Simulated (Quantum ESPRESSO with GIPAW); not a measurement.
## 11B and 19F NMR of RbBe2BO3F2, calculated

Aim: the magnetic shielding of every site in RbBe2BO3F2.

Calculated with Quantum ESPRESSO with GIPAW 8.0dev (patched build); DFT, PBEsol, plane-wave PAW (pslibrary 1.0.0 recipes), scalar-relativistic, GIPAW; a patched development version of the program.

## 1. Set-up

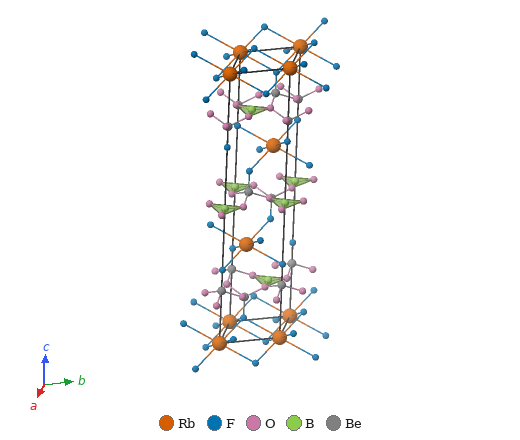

Start, viewed slightly off an axis; rubidium orange, fluorine blue, oxygen pink, boron green, beryllium grey. This picture shows the conventional cell, with its axes. Some periodic images of atoms are drawn too.

The cell is an entry of the Crystallography Open Database; it need not be the form that is stable at ambient conditions.

This structure had its atoms relaxed beforehand (DFT, PBEsol, plane-wave PAW (pslibrary 1.0.0 recipes), Quantum ESPRESSO with GIPAW), starting from the database entry, since shieldings follow bond lengths closely.

## 2. Ground state

GIPAW is a response on top of the ground state, so the wavefunctions come first. Their errors pass straight into the induced current, hence the tight threshold. No empty states are asked for: the response is solved without them. The mesh has a spacing of 0.42 Å⁻¹ at most. The PAW files were made with ld1.x from the pslibrary 1.0.0 recipes, with GIPAW reconstruction switched on (the recipe of F slightly mended, as the packaged one fails to give a sound file).

scf.in

```
&control
  calculation = 'scf'
  prefix = 'x'
  outdir = './tmp/'
  pseudo_dir = './'
/
&system
  ibrav = 0
  nat = 9
  ntyp = 5
  ecutwfc = 55
  ecutrho = 330
  nbnd = 24
/
&electrons
  conv_thr = 1.0d-10
  mixing_beta = 0.7
  electron_maxstep = 100
/
ATOMIC_SPECIES
  Rb 85.468 Rb.pbesol-spn-kjpaw_psl.1.0.0-gipaw.UPF
  F 18.998 F.pbesol-n-kjpaw_psl.1.0.0-gipaw.UPF
  O 15.999 O.pbesol-n-kjpaw_psl.1.0.0-gipaw.UPF
  B 10.810 B.pbesol-n-kjpaw_psl.1.0.0-gipaw.UPF
  Be 9.012 Be.pbesol-n-kjpaw_psl.1.0.0-gipaw.UPF
CELL_PARAMETERS angstrom
  2.21935000 1.28134232 6.60666667
  -2.21935000 1.28134232 6.60666667
  0.00000000 -2.56268464 6.60666667
ATOMIC_POSITIONS crystal
  Rb -0.00000000 0.00000000 -0.00000000
  F 0.72765591 0.72765591 0.72765591
  F 0.27234409 0.27234409 0.27234409
  O 0.50000000 0.81015373 0.18984627
  O 0.81015373 0.18984627 0.50000000
  O 0.18984627 0.50000000 0.81015373
  B 0.50000000 0.50000000 0.50000000
  Be 0.80485197 0.80485197 0.80485197
  Be 0.19514803 0.19514803 0.19514803
K_POINTS automatic
  4 4 4 0 0 0
```

Launch:

```bash
$ mpirun -np 4 pw.x -nk 4 -in scf.in > scf.out
```

The log of the run:

```text
using ibrav=0 with symmetry is DISCOURAGED, use correct ibrav instead

     bravais-lattice index     =            0
     lattice parameter (alat)  =      13.3911  a.u.
     unit-cell volume          =     760.7137 (a.u.)^3
     number of atoms/cell      =            9
     number of atomic types    =            5
     number of electrons       =        48.00
     number of Kohn-Sham states=           24
     kinetic-energy cutoff     =      55.0000  Ry
     charge density cutoff     =     330.0000  Ry
     scf convergence threshold =      1.0E-10
     mixing beta               =       0.7000
     number of iterations used =            8  plain     mixing
     Exchange-correlation= SLA-PW-PSX-PSC
                           (   1   4  10   8   0   0   0)
[...]
Rb                9.00    85.46800     Rb( 1.00)
     F                 7.00    18.99800     F ( 1.00)
     O                 6.00    15.99900     O ( 1.00)
     B                 3.00    10.81000     B ( 1.00)
     Be                2.00     9.01200     Be( 1.00)

      6 Sym. Ops. (no inversion) found
[...]
number of k points=    13
[...]
Dense  grid:    77041 G-vectors     FFT dimensions: (  80,  80,  80)

     Smooth grid:    41951 G-vectors     FFT dimensions: (  64,  64,  64)

     Check: negative core charge=   -0.000003

     Initial potential from superposition of free atoms

     starting charge      47.9773, renormalised to      48.0000
     Starting wfcs are   40 randomized atomic wfcs

     Self-consistent Calculation

     iteration #  1     ecut=    55.00 Ry     beta= 0.70
     Davidson diagonalization with overlap
     ethr =  1.00E-02,  avg # of iterations =  2.0

     total energy              =    -502.08079855 Ry
     estimated scf accuracy    <       1.25898344 Ry

     iteration #  2     ecut=    55.00 Ry     beta= 0.70
     Davidson diagonalization with overlap
     ethr =  2.62E-03,  avg # of iterations =  5.3

     total energy              =    -502.64844628 Ry
     estimated scf accuracy    <       0.76338728 Ry

     iteration #  3     ecut=    55.00 Ry     beta= 0.70
     Davidson diagonalization with overlap
     ethr =  1.59E-03,  avg # of iterations =  2.0

     total energy              =    -502.69874341 Ry
     estimated scf accuracy    <       0.10816890 Ry

[...]
total energy              =    -502.78258914 Ry
[...]
iteration # 27     ecut=    55.00 Ry     beta= 0.70
     Davidson diagonalization with overlap
     ethr =  4.53E-12,  avg # of iterations =  3.5

     total energy              =    -502.78258914 Ry
     estimated scf accuracy    <          2.5E-10 Ry

     iteration # 28     ecut=    55.00 Ry     beta= 0.70
     Davidson diagonalization with overlap
     ethr =  5.26E-13,  avg # of iterations =  7.8

     End of self-consistent calculation
     [one-electron energies left out]

!    total energy              =    -502.78258914 Ry
     total all-electron energy =     -6916.551561 Ry
     estimated scf accuracy    <          5.6E-11 Ry

     The total energy is the sum of the following terms:
     one-electron contribution =    -126.63825108 Ry
     hartree contribution      =      90.25742029 Ry
     xc contribution           =     -66.92089625 Ry
     ewald contribution        =    -159.07280027 Ry
     one-center paw contrib.   =    -240.40806184 Ry

     convergence has been achieved in  28 iterations
[...]
JOB DONE.
```

Elapsed: 59 s, on 4 MPI ranks of Arm Neoverse V2, shared host; peak memory 0.79 GiB; 3.9 min of CPU time.

It converged in 28 cycles to an estimated accuracy of 6e-11 Ry, on 13 irreducible k-points.

## 3. Magnetic response

The job finds the current that a weak uniform field induces (applied as a long wave, q_gipaw) and the field that this current makes at each nucleus. On atoms with p or d valence electrons much of the paramagnetic part arises close to the nucleus, where the PAW partial waves rebuild the true states. pawproj makes the reconstruction use the PAW data sets' own projectors.

nmr.in

```
&inputgipaw
  job = 'nmr'
  prefix = 'x'
  tmp_dir = './tmp/'
  restart_mode = 'from_scratch'
  verbosity = 'low'
  q_gipaw = 0.01
  spline_ps = .true.
  conv_threshold = 1.0d-11
  use_nmr_macroscopic_shape = .false.
  pawproj(1) = .true.
  pawproj(2) = .true.
  pawproj(3) = .true.
  pawproj(4) = .true.
  pawproj(5) = .true.
/
```

Launch:

```bash
$ mpirun -np 4 gipaw.x -in nmr.in > nmr.out
```

The log of the run:

```text
[banner, memory and clock lines left out]
[a note of our patched build left out]

     Parallelizing q-star over 1 images

     IMPORTANT: XC functional enforced from input :
     Exchange-correlation= PBESOL
                           (   1   4  10   8   0   0   0)
     Any further DFT definition will be discarded
     Please, verify this is what you really want

     Check: negative core charge=   -0.000003
[...]
projs nearly linearly dependent: l=0  n1,n2= 1, 2  s=  0.99580793
[...]
WARNING: some symmetry operations do not permute x, y and z, so the susceptibility and the shape term are
     wrong: all shieldings move alike (in wurtzite BN nosym gave 13 and 6 ppm more at 3 and 6 points an axis).
     Run pw.x with nosym, and raise the mesh until the susceptibility stays

     alpha_pv=     45.8844 eV

     spline_ps is .false., expect some extrapolation errors

     q-space interpolation up to    66.00 Rydberg

     GIPAW job: nmr
     NMR macroscopic correction: no
[...]
Computing the magnetic susceptibility     isolve=0    ethr=  0.1000E-10
     Starting from scratch
     k-point #    1 of    13      pool #  1    cpu time:       1.2
[...]
End of magnetic susceptibility calculation

     f-sum rule (1st term):
           -44.9495          0.0000         -0.0000
             0.0000        -44.9495         -0.0000
             0.0000         -0.0000        -44.9571

     f-sum rule (2nd term):
            -1.2690          0.0000          0.0000
             0.0000         -1.2690          0.0000
             0.0000         -0.0000         -1.2604

     f-sum rule (should be   -46.2110):
           -46.2184          0.0000         -0.0000
             0.0000        -46.2184         -0.0000
             0.0000         -0.0000        -46.2175

[... susceptibilities left out ...]
     Contributions to the NMR chemical shifts: -------------------------------

     Macroscopic shape contribution in ppm:                    0.00
             0.0000          0.0000          0.0000
             0.0000          0.0000          0.0000
             0.0000          0.0000          0.0000

     Core contribution in ppm:

     Atom  1  Rb  pos: ( -0.000000  0.000000  0.000000)  core sigma:        3326.77
     Atom  2  F   pos: (  0.000000 -0.000000  2.035220)  core sigma:         305.83
     Atom  3  F   pos: ( -0.000000  0.000000  0.761734)  core sigma:         305.83
     Atom  4  O   pos: ( -0.097137  0.168246  1.398477)  core sigma:         270.50
     Atom  5  O   pos: (  0.194274  0.000000  1.398477)  core sigma:         270.50
     Atom  6  O   pos: ( -0.097137 -0.168246  1.398477)  core sigma:         270.50
     Atom  7  B   pos: (  0.000000  0.000000  1.398477)  core sigma:         164.77
     Atom  8  Be  pos: ( -0.000000 -0.000000  2.251133)  core sigma:         129.56
     Atom  9  Be  pos: ( -0.000000  0.000000  0.545820)  core sigma:         129.56

     Bare contribution in ppm:

     Atom  1  Rb  pos: ( -0.000000  0.000000  0.000000)  bare sigma:         111.11
[...]
Atom  2  F   pos: (  0.000000 -0.000000  2.035220)  bare sigma:          90.96
[...]
Atom  3  F   pos: ( -0.000000  0.000000  0.761734)  bare sigma:          90.96
[...]
Atom  4  O   pos: ( -0.097137  0.168246  1.398477)  bare sigma:          50.43
[...]
Atom  5  O   pos: (  0.194274  0.000000  1.398477)  bare sigma:          50.43
[...]
Atom  6  O   pos: ( -0.097137 -0.168246  1.398477)  bare sigma:          50.43
[...]
Atom  7  B   pos: (  0.000000  0.000000  1.398477)  bare sigma:         -57.25
[...]
Atom  8  Be  pos: ( -0.000000 -0.000000  2.251133)  bare sigma:         -23.33
[...]
Atom  9  Be  pos: ( -0.000000  0.000000  0.545820)  bare sigma:         -23.33
[...]
Diamagnetic contribution in ppm:

     Atom  1  Rb  pos: ( -0.000000  0.000000  0.000000)  dia sigma:         -15.99
[...]
Atom  2  F   pos: (  0.000000 -0.000000  2.035220)  dia sigma:          43.33
[...]
Atom  3  F   pos: ( -0.000000  0.000000  0.761734)  dia sigma:          43.33
[...]
Atom  4  O   pos: ( -0.097137  0.168246  1.398477)  dia sigma:          18.46
[...]
Atom  5  O   pos: (  0.194274  0.000000  1.398477)  dia sigma:          18.46
[...]
Atom  6  O   pos: ( -0.097137 -0.168246  1.398477)  dia sigma:          18.46
[...]
Atom  7  B   pos: (  0.000000  0.000000  1.398477)  dia sigma:           3.26
[...]
Atom  8  Be  pos: ( -0.000000 -0.000000  2.251133)  dia sigma:           0.92
[...]
Atom  9  Be  pos: ( -0.000000  0.000000  0.545820)  dia sigma:           0.92
[...]
Paramagnetic contribution in ppm:

     Atom  1  Rb  pos: ( -0.000000  0.000000  0.000000)  para sigma:        -969.10
[...]
Atom  2  F   pos: (  0.000000 -0.000000  2.035220)  para sigma:         158.53
[...]
Atom  3  F   pos: ( -0.000000  0.000000  0.761734)  para sigma:         158.53
[...]
Atom  4  O   pos: ( -0.097137  0.168246  1.398477)  para sigma:          48.70
[...]
Atom  5  O   pos: (  0.194274  0.000000  1.398477)  para sigma:          48.70
[...]
Atom  6  O   pos: ( -0.097137 -0.168246  1.398477)  para sigma:          48.70
[...]
Atom  7  B   pos: (  0.000000  0.000000  1.398477)  para sigma:         -38.53
[...]
Atom  8  Be  pos: ( -0.000000 -0.000000  2.251133)  para sigma:          -9.33
[...]
Atom  9  Be  pos: ( -0.000000  0.000000  0.545820)  para sigma:          -9.33
[...]
Paramagnetic US occ-occ contribution in ppm:

     Atom  1  Rb  pos: ( -0.000000  0.000000  0.000000)  para_oo sigma:          -2.91
[...]
Atom  2  F   pos: (  0.000000 -0.000000  2.035220)  para_oo sigma:          -0.89
[...]
Atom  3  F   pos: ( -0.000000  0.000000  0.761734)  para_oo sigma:          -0.89
[...]
Atom  4  O   pos: ( -0.097137  0.168246  1.398477)  para_oo sigma:          -1.03
[...]
Atom  5  O   pos: (  0.194274  0.000000  1.398477)  para_oo sigma:          -1.03
[...]
Atom  6  O   pos: ( -0.097137 -0.168246  1.398477)  para_oo sigma:          -1.03
[...]
Atom  7  B   pos: (  0.000000  0.000000  1.398477)  para_oo sigma:          -0.22
[...]
Atom  8  Be  pos: ( -0.000000 -0.000000  2.251133)  para_oo sigma:          -0.06
[...]
Atom  9  Be  pos: ( -0.000000  0.000000  0.545820)  para_oo sigma:          -0.06
[...]
Paramagnetic US L_R Q_R contribution in ppm:

     Atom  1  Rb  pos: ( -0.000000  0.000000  0.000000)  para_lq sigma:         718.20
[...]
Atom  2  F   pos: (  0.000000 -0.000000  2.035220)  para_lq sigma:        -300.62
[...]
Atom  3  F   pos: ( -0.000000  0.000000  0.761734)  para_lq sigma:        -300.62
[...]
Atom  4  O   pos: ( -0.097137  0.168246  1.398477)  para_lq sigma:        -202.50
[...]
Atom  5  O   pos: (  0.194274  0.000000  1.398477)  para_lq sigma:        -202.50
[...]
Atom  6  O   pos: ( -0.097137 -0.168246  1.398477)  para_lq sigma:        -202.50
[...]
Atom  7  B   pos: (  0.000000  0.000000  1.398477)  para_lq sigma:          -4.37
[...]
Atom  8  Be  pos: ( -0.000000 -0.000000  2.251133)  para_lq sigma:          -3.33
[...]
Atom  9  Be  pos: ( -0.000000  0.000000  0.545820)  para_lq sigma:          -3.33
[...]
Total NMR chemical shifts in ppm: ---------------------------------------
     (adopting the Simpson convention for anisotropy and asymmetry)-----------

     Atom  1  Rb  pos: ( -0.000000  0.000000  0.000000)  Total sigma:        3168.08
          3182.7844          0.0000         -0.0000
             0.0000       3182.7844          0.0000
             0.0000          0.0000       3138.6726

     Rb      1    anisotropy:    -44.11    eta:    0.0000
[...]
Atom  2  F   pos: (  0.000000 -0.000000  2.035220)  Total sigma:         297.12
           300.7436          0.3812          0.0000
            -0.3812        300.7436          0.0000
             0.0000          0.0000        289.8774

     F       2    anisotropy:    -10.87    eta:    0.0000
[...]
Atom  3  F   pos: ( -0.000000  0.000000  0.761734)  Total sigma:         297.12
[... its tensor is left out ...]
     Atom  4  O   pos: ( -0.097137  0.168246  1.398477)  Total sigma:         184.56
           125.5301        -40.9710         14.2915
           -40.9710        172.8394          8.2512
             6.4268          3.7105        255.3072

     O       4    anisotropy:   -125.42    eta:    0.7145
[...]
Atom  5  O   pos: (  0.194274  0.000000  1.398477)  Total sigma:         184.56
[... its tensor is left out ...]
     Atom  6  O   pos: ( -0.097137 -0.168246  1.398477)  Total sigma:         184.56
[... its tensor is left out ...]
     Atom  7  B   pos: (  0.000000  0.000000  1.398477)  Total sigma:          67.66
            67.0206         -0.0000          0.0000
            -0.0000         67.0206          0.0000
            -0.0000          0.0000         68.9468

     B       7    anisotropy:      1.93    eta:    0.0000
[...]
Atom  8  Be  pos: ( -0.000000 -0.000000  2.251133)  Total sigma:          94.43
            93.3064         -0.9841          0.0000
             0.9841         93.3064          0.0000
             0.0000          0.0000         96.6654

     Be      8    anisotropy:      3.36    eta:    0.0000
[...]
Atom  9  Be  pos: ( -0.000000  0.000000  0.545820)  Total sigma:          94.43
[... its tensor is left out ...]
```

Wall time 5 min (4 MPI ranks); peak memory 0.67 GiB; 20 min of CPU time.

The f-sum rule is met to 0.0074 of 46.2 (0.02 %). Converged shieldings require that this miss be small, but a small miss does not prove them. gipaw.x warns that with these symmetry operations the susceptibility and the shape term are unreliable; the other terms are not touched.

From the symmetric part of each tensor, with principal values σ11 ≤ σ22 ≤ σ33: σ_iso is their mean, the span is σ33 − σ11 and the skew 3(σ_iso − σ22)/span. (gipaw.x prints an anisotropy in another convention.)

| site | atom no. | atoms in cell | σ_iso (ppm) | span (ppm) | skew |
| --- | --- | --- | --- | --- | --- |
| Rb | 1 | 1 | 3168 | 44 | -1.00 |
| F | 2 | 2 | 297.1 | 10.9 | -1.00 |
| O | 4 | 3 | 184.6 | 155.3 | -0.23 |
| B | 7 | 1 | 67.7 | 1.9 | 1.00 |
| Be | 8 | 2 | 94.43 | 3.36 | 1.00 |

The macroscopic shape term is switched off. For a spherical sample the valence susceptibility of this run would add about 8 ppm to every site, a rough estimate, since the susceptibility converges slowly and lacks part of the PAW terms, above all in hexagonal and trigonal cells. Differences within the crystal don't depend on it, but shieldings of different compounds can't be compared to better than a few ppm without it.

An axis of order three or more runs through Rb, F, B and Be, so two principal values coincide and the skew is ±1. In this run the largest span is that of O (site symmetry 2), with principal values 100.9, 196.5 and 256.2 ppm. On F the least shielded direction lies along its short bond to Be.

11B, 17O, 87Rb and 9Be also have a quadrupolar coupling here. It is not given: on PAW files the efg job of this gipaw.x leaves out the augmentation charge of neighbouring atoms and can miss by tens of per cent.

## 4. Sites, surroundings and shifts

Spectra are read against a reference compound, and shifts rise as shieldings fall. A slope other than one corrects for the functional's tendency to overstate or understate differences of shielding.

Reference lines, from the same functional and files: 11B: δ = (95.8 − σ), zero at BF3.Et2O, fitted to 4 measured values, from BN, Ca(BH4)2 and LiBH4, with a scatter of 2.2 ppm r.m.s., with σ taken with the shape term of a sphere (8.1 ppm here); 19F: δ = (90.6 − σ) / 1.258, zero at CFCl3, fitted to 14 measured values, from BaF2, BaLiF3, CdF2, InF3, K3YF6, KF, LiF, MgF2 and NaF and others, with a scatter of 7.1 ppm r.m.s. (CaF2 and ScF3 fall off this line, as semilocal functionals put their cations' empty d or f shells too low, and are left out), on σ without the shape term. Kinds of site that fitted badly were split off after the misses were seen, so the scatter is that of the points kept.

Covalently bonded atoms count as neighbours within 1.18 times the sum of their radii. Otherwise a cation's neighbours lie within 1.2 times its shortest bond (1.3 for large cations, each anion's radius taken off where they differ), and an anion's are the cations that count it.

| site | atom no. | atoms in cell | surroundings | bonds (Å) | δ_iso (ppm) |
| --- | --- | --- | --- | --- | --- |
| Rb | 1 | 1 | RbF6 | 2.833 | - |
| F | 2 | 2 | bound to BeRb3 | 1.53 to 2.83 | -164.3 |
| O | 4 | 3 | bound to BBe2 | 1.38 to 1.63 | - |
| B | 7 | 1 | BO3 | 1.377 | 20.0 |
| Be | 8 | 2 | BeFO3 | 1.53 to 1.63 | - |

Simulated spectrum, 19F MAS at 25 kHz, 23.5 T (941.8 MHz), lines broadened by 2 ppm; rigid lattice, with dipolar and J couplings left out: a single narrow line at -164.3 ppm.

## 5. Results

```
11B shift                         : 20.0 ppm
19F shift                         : -164.3 ppm
17O shielding without shape term  : 184.6 ppm
87Rb shielding without shape term : 3168 ppm
9Be shielding without shape term  : 94.43 ppm
```

11B has one site (BO3), with isotropic shift 20.0 ppm. 19F has one site (bound to BeRb3), with isotropic shift -164.3 ppm. No sound run at another cutoff or mesh is at hand, so convergence rests on the f-sum rule and on experience with these files. The scalar-relativistic files are used with non-relativistic response operators, which weighs most on the heavy atoms' own shieldings. This build of gipaw.x prints that it is not audited and that its numbers are no references by themselves. It also reports spline_ps as false although the input sets it; why was not traced. The sphere term behind these shifts is unreliable in hexagonal and trigonal cells, by up to a few ppm.

[Banner, clock, file and message-heading lines were taken out of the pw.x and gipaw.x logs.]

[Logs are printed without paths, hosts, clocks, repeated set-up lines and the standing remarks that a program may print on its own settings, such as how far it seeks lower states.]

[Hosts, paths, dates, database ids (printed as entryN), source tags and the programs' standing remarks are cut or masked in the printed files.]

[Where no reference line passes its bar on scatter, no shift is given, so a measured shift of this compound may stand uncompared.]
